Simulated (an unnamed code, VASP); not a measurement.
# Cross-check of TaSe2 between VASP and the unnamed code

Aim: how closely do two programs agree when they are given the same cell, functional and k mesh?

Calculated with the unnamed code; plane waves, with VASP 6.6.1 beside it; band structure at LDA.

### Step 1. The structure

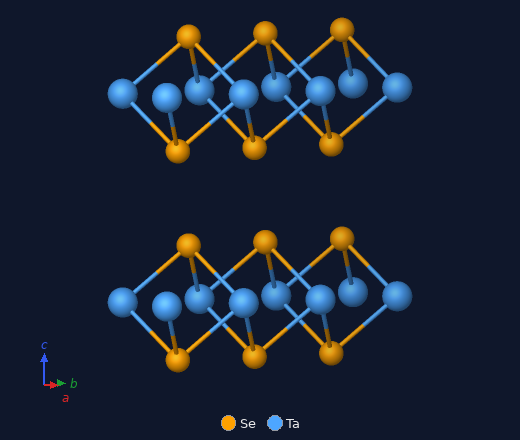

The starting structure, seen from the side, with the c axis up (selenium orange, tantalum blue). 1×3×1 cells are drawn. Some periodic images of atoms are drawn too.

The cell holds 6 atoms: 4 Se and 2 Ta. Cell: a = 3.510 Å, b = 3.510 Å, c = 24.855 Å, α = 90.0°, β = 90.0°, γ = 120.0°. It derives from TaSe2. As first built, before any earlier steps moved the atoms: kind sheets cut from a layered crystal; sheets 2. Vacuum lies along c.

### Step 2. VASP: band structure, LDA

The same path points are solved in both programs, so levels can be compared one by one.

Lines of VASP's logs that name or quote its potential files are left out.

INCAR

```
SYSTEM = TaSe2
PREC = Normal
ENCUT = 300
EDIFF = 1E-06
NELM = 120
ISMEAR = 0
SIGMA = 0.05
LREAL = .FALSE.
ALGO = Fast
GGA = CA
NBANDS = 33
LORBIT = 11
LWAVE = .FALSE.
LCHARG = .TRUE.
IDIPOL = 3
LDIPOL = .TRUE.
DIPOL = 0.5 0.5 0.5
LVHAR = .TRUE.
LVACPOTAV = .TRUE.
LELF = .TRUE.
NEDOS = 1500
```

POSCAR

```
TaSe2
1.0
    3.5098476790      0.0000000000      0.0000000000
   -1.7549238390      3.0396172530      0.0000000000
    0.0000000000      0.0000000000     24.8546169610
Se Ta
4 2
Direct
    0.3333333330      0.6666666670      0.6851169544
    0.6666666670      0.3333333330      0.5559015502
    0.3333333330      0.6666666670      0.4440984498
    0.6666666670      0.3333333330      0.3148830456
    0.0000000000      0.0000000000      0.6204085400
    0.0000000000      0.0000000000      0.3795914600
```

KPOINTS

```
Automatic mesh
0
Gamma
9 9 1
0 0 0
```

KPOINTS_OPT

```
Line mode
14
Line-mode
Reciprocal
  0.00000000   0.00000000   0.00000000 GAMMA
  0.50000000   0.00000000   0.00000000 M

  0.50000000   0.00000000   0.00000000 M
  0.33333333   0.33333333   0.00000000 K

  0.33333333   0.33333333   0.00000000 K
  0.00000000   0.00000000   0.00000000 GAMMA
```

PAW data sets: Se and Ta (LDA family, release 64).

Launch:

```sh
mpirun -np 2 vasp_std
```

Numbers of over 12 decimals in the logs are rounded to 6 here.

Log:

```text
[banner, memory and clock lines left out]
running    2 mpi-ranks, on    1 nodes
 distrk:  each k-point on    2 cores,    1 groups
 distr:  one band on    1 cores,    2 groups

 POSCAR found type information on POSCAR SeTa
 POSCAR found :  2 types and       6 ions
 LDA part: xc-table for (Slater(with rela. corr.)+CA(PZ))
 , standard interpolation
|                                                                             |
|           W    W    AA    RRRRR   N    N  II  N    N   GGGG   !!!           |
|           W    W   A  A   R    R  NN   N  II  NN   N  G    G  !!!           |
|           W    W  A    A  R    R  N N  N  II  N N  N  G       !!!           |
|           W WW W  AAAAAA  RRRRR   N  N N  II  N  N N  G  GGG   !            |
|           WW  WW  A    A  R   R   N   NN  II  N   NN  G    G                |
|           W    W  A    A  R    R  N    N  II  N    N   GGGG   !!!           |
|                                                                             |
|     The number of bands has been changed from the values supplied in        |
|     The orbitals not found in the WAVECAR file will be initialized with     |
|     random numbers, which is usually adequate. For correlated               |
|     calculations, however, you should redo the groundstate calculation.     |
|     I found NBANDS = 33. Now, NBANDS = 34.                                  |
|                                                                             |

 POSCAR, INCAR and KPOINTS ok, starting setup
 FFT: planning ... GRIDC
 FFT: planning ... GRID_SOFT
 FFT: planning ... GRID
 WAVECAR not read
 entering main loop
       N       E                     dE             d eps       ncg     rms          rms(c)
DAV:   1     0.141567054056E+03    0.14157E+03   -0.89614E+03   816   0.507E+02
DAV:   2    -0.327898436625E+02   -0.17436E+03   -0.16337E+03  1138   0.134E+02
DAV:   3    -0.491952341499E+02   -0.16405E+02   -0.16092E+02  1072   0.435E+01
DAV:   4    -0.495606125868E+02   -0.36538E+00   -0.36480E+00  1054   0.732E+00
DAV:   5    -0.495675256632E+02   -0.69131E-02   -0.69122E-02  1036   0.948E-01    0.224E+01
RMM:   6    -0.473702975819E+02    0.21972E+01   -0.36360E+00   876   0.525E+00    0.104E+01
RMM:   7    -0.470255572967E+02    0.34474E+00   -0.88799E-01   884   0.278E+00    0.328E+00
RMM:   8    -0.469856651793E+02    0.39892E-01   -0.24485E-01   984   0.159E+00    0.561E-01
RMM:   9    -0.469788502053E+02    0.68150E-02   -0.27839E-02   964   0.627E-01    0.242E-01
RMM:  10    -0.469783989451E+02    0.45126E-03   -0.54465E-03  1072   0.258E-01    0.116E-01
RMM:  11    -0.469787314252E+02   -0.33248E-03   -0.15948E-03  1058   0.131E-01    0.910E-02
RMM:  12    -0.469787744465E+02   -0.43021E-04   -0.29264E-04  1008   0.584E-02    0.153E-02
RMM:  13    -0.469789447321E+02   -0.17029E-03   -0.10819E-04  1106   0.313E-02    0.232E-02
RMM:  14    -0.469791062387E+02   -0.16151E-03   -0.42839E-05  1033   0.180E-02    0.953E-03
RMM:  15    -0.469792038148E+02   -0.97576E-04   -0.33558E-05  1063   0.150E-02    0.110E-02
RMM:  16    -0.469792402681E+02   -0.36453E-04   -0.10748E-05  1044   0.796E-03    0.468E-03
RMM:  17    -0.469792775352E+02   -0.37267E-04   -0.59619E-06   972   0.579E-03    0.430E-03
RMM:  18    -0.469792999418E+02   -0.22407E-04   -0.15012E-06   839   0.303E-03    0.281E-03
RMM:  19    -0.469793166917E+02   -0.16750E-04   -0.59750E-07   815   0.190E-03    0.255E-03
RMM:  20    -0.469793274896E+02   -0.10798E-04   -0.52870E-07   848   0.185E-03    0.394E-04
RMM:  21    -0.469793288583E+02   -0.13687E-05   -0.82822E-08   594   0.849E-04    0.400E-04
RMM:  22    -0.469793293257E+02   -0.46734E-06   -0.25720E-08   531   0.695E-04
|                                                                             |
|           W    W    AA    RRRRR   N    N  II  N    N   GGGG   !!!           |
|           W    W   A  A   R    R  NN   N  II  NN   N  G    G  !!!           |
|           W    W  A    A  R    R  N N  N  II  N N  N  G       !!!           |
|           W WW W  AAAAAA  RRRRR   N  N N  II  N  N N  G  GGG   !            |
|           WW  WW  A    A  R   R   N   NN  II  N   NN  G    G                |
|           W    W  A    A  R    R  N    N  II  N    N   GGGG   !!!           |
|                                                                             |
|     Did not find any points to average over, which means that no vacuum     |
|     field-free region was found. Please increase the size of  your cell     |
|     in the dimension of the dipole correction to obtain accurate            |
|     workfunction values.                                                    |
|                                                                             |

   1 F= -.46979329E+02 E0= -.46975520E+02  d E =-.761909E-02
 Start KPOINTS_OPT (optional k-point list driver)
k-point batch [1-12\42]
       N       E                     dE             ncg
DAV:   1    -0.562233656075E+02   -0.37543E+04      816
DAV:   2    -0.210093295159E+04   -0.20447E+04     1116
DAV:   3    -0.230379797323E+04   -0.20287E+03     1032
DAV:   4    -0.230849001485E+04   -0.46920E+01     1012
DAV:   5    -0.230860868983E+04   -0.11867E+00     1092
DAV:   6    -0.230861271998E+04   -0.40302E-02     1032
DAV:   7    -0.230861299340E+04   -0.27342E-03     1212
DAV:   8    -0.230861299603E+04   -0.26382E-05      890
DAV:   9    -0.230861299613E+04   -0.99668E-07      650
[...]
k-point batch [37-42\42]
       N       E                     dE             ncg
DAV:   1     0.403866582414E+04   -0.60792E+03      408
DAV:   2     0.301761462004E+04   -0.10211E+04      536
DAV:   3     0.291201391336E+04   -0.10560E+03      480
DAV:   4     0.290938534923E+04   -0.26286E+01      504
DAV:   5     0.290931096950E+04   -0.74380E-01      514
DAV:   6     0.290930742525E+04   -0.35443E-02      536
DAV:   7     0.290930721452E+04   -0.21073E-03      626
DAV:   8     0.290930721410E+04   -0.42574E-06      432
```

OUTCAR, selected parts (step 2):

```text
ion  position               nearest neighbor table
   1  0.333  0.667  0.685-   5 2.59   5 2.59   5 2.59
   2  0.667  0.333  0.556-   5 2.58   5 2.58   5 2.58
   3  0.333  0.667  0.444-   6 2.58   6 2.58   6 2.58
   4  0.667  0.333  0.315-   6 2.59   6 2.59   6 2.59
   5  0.000  0.000  0.620-   2 2.58   2 2.58   2 2.58   1 2.59   1 2.59   1 2.59
   6  0.000  0.000  0.380-   3 2.58   3 2.58   3 2.58   4 2.59   4 2.59   4 2.59

  LATTYP: Found a hexagonal cell.
 ALAT       =     3.5098476790
 C/A-ratio  =     7.0813947596

 Subroutine GETGRP returns: Found 12 space group operations
 (whereof 12 operations were pure point group operations)

The static configuration has the point symmetry D_3d.

 Found     12 irreducible k-points:

   k-points           NKPTS =     12   k-points in BZ     NKDIM =     12   number of bands    NBANDS=     34

   dimension x,y,z NGX =    16 NGY =   16 NGZ =  108
   dimension x,y,z NGXF=    32 NGYF=   32 NGZF=  216

   ENCUT  =  300.0 eV  22.05 Ry    4.70 a.u.   4.96  4.96 35.10*2*pi/ulx,y,z

   NELECT =      34.0000    total number of electrons

 k-points in reciprocal lattice and weights: Automatic mesh
   0.00000000  0.00000000  0.00000000       0.012
   0.11111111 -0.00000000  0.00000000       0.074
   0.22222222 -0.00000000  0.00000000       0.074
   0.33333333 -0.00000000  0.00000000       0.074
   0.44444444 -0.00000000  0.00000000       0.074
   0.11111111  0.11111111  0.00000000       0.074
   0.22222222  0.11111111  0.00000000       0.148
   0.33333333  0.11111111  0.00000000       0.148
   0.44444444  0.11111111  0.00000000       0.074
   0.22222222  0.22222222  0.00000000       0.074
   0.33333333  0.22222222  0.00000000       0.148
   0.33333333  0.33333333  0.00000000       0.025

 dipolmoment           0.000000      0.000000      0.000000 electrons x Angstroem

 average (electrostatic) potential at core
       1 -64.6779       2 -64.8017       3 -64.8017       4 -64.6779       5 -43.0762
       6 -43.0762

 E-fermi :  -0.1667

 k-point     1 :       0.0000    0.0000    0.0000
  band No.  band energies     occupation
    ...
     12      -1.6550      2.00000
     13      -0.4375      2.00000
     14      -0.4375      2.00000
     15      -0.2894      1.99948
     16      -0.2894      1.99948
     17      -0.1153      0.14584
     18      -0.1153      0.14583
     19      -0.0995      0.05723
     20      -0.0995      0.05723
     21      -0.0129      0.00001
    ...

 k-point     2 :       0.1111   -0.0000    0.0000
  band No.  band energies     occupation
    ...
     13      -1.7293      2.00000
     14      -1.4314      2.00000
     15      -1.1949      2.00000
     16      -1.0630      2.00000
     17      -0.1697      1.06613
     18      -0.0397      0.00033
     19       0.5945      0.00000
     20       0.6352      0.00000
     21       0.6870      0.00000
     22       1.1752      0.00000
    ...

 k-point     3 :       0.2222   -0.0000    0.0000
  band No.  band energies     occupation
    ...
     14      -1.7932      2.00000
     15      -1.6374      2.00000
     16      -1.5611      2.00000
     17      -0.5853      2.00000
     18      -0.4396      2.00000
     19       1.0288      0.00000
     20       1.2006      0.00000
     21       1.3087      0.00000
     22       1.5748      0.00000
     23       2.8090      0.00000
    ...

  Total       -4.0034872     -4.0034872     -0.2603328     -0.0000000      0.0000000      0.0000000
  in kB      -24.1899398    -24.1899398     -1.5729873     -0.0000000      0.0000000      0.0000000
  external PRESSURE =     -16.6509556 kB  Pullay stress =       0.0000000 kB

  energy-cutoff  :      300.00
  volume of cell :      265.16
      direct lattice vectors                 reciprocal lattice vectors
     3.509847679  0.000000000  0.000000000     0.284912649  0.164494395  0.000000000
    -1.754923839  3.039617253  0.000000000     0.000000000  0.328988789  0.000000000
     0.000000000  0.000000000 24.854616961     0.000000000  0.000000000  0.040233973

 POSITION                                       TOTAL-FORCE (eV/Angst)
 -----------------------------------------------------------------------------------
     -0.00000      2.02641     17.02832         0.000000      0.000000     -0.019517
      1.75492      1.01321     13.81672        -0.000000     -0.000000      0.017497
     -0.00000      2.02641     11.03790        -0.000000      0.000000     -0.017497
      1.75492      1.01321      7.82630        -0.000000      0.000000      0.019517
      0.00000      0.00000     15.42002         0.000000      0.000000     -0.007899
      0.00000      0.00000      9.43460         0.000000      0.000000      0.007899
 -----------------------------------------------------------------------------------
    total drift:                                0.000000      0.000000     -0.000000

  FREE ENERGIE OF THE ION-ELECTRON SYSTEM (eV)
  ---------------------------------------------------
  free  energy   TOTEN  =       -46.9793293257 eV

  energy  without entropy=      -46.9717102380  energy(sigma->0) =      -46.97551978

 vacuum level on the upper side and lower side of the slab         4.872         4.872

 total charge
# of ion       s       p       d       tot
------------------------------------------
    1        1.474   2.368   0.053   3.896
    2        1.475   2.363   0.058   3.895
    3        1.475   2.363   0.058   3.895
    4        1.474   2.368   0.053   3.896
    5        0.561   0.732   3.270   4.563
    6        0.561   0.732   3.270   4.563
--------------------------------------------------
tot          7.020  10.926   6.763  24.708

[... 3 further parts left out ...]
```

(Continued in part 2 of 2.)

[Lines on the potential files, build, host, timing and source positions are cut from VASP's logs without a mark.]

[Logs are printed without paths, hosts, clocks, repeated set-up lines and the standing remarks that a program may print on its own settings, such as how far it seeks lower states.]

[Hosts, paths, dates, database ids (printed as entryN), source tags and the programs' standing remarks are cut or masked in the printed files.]
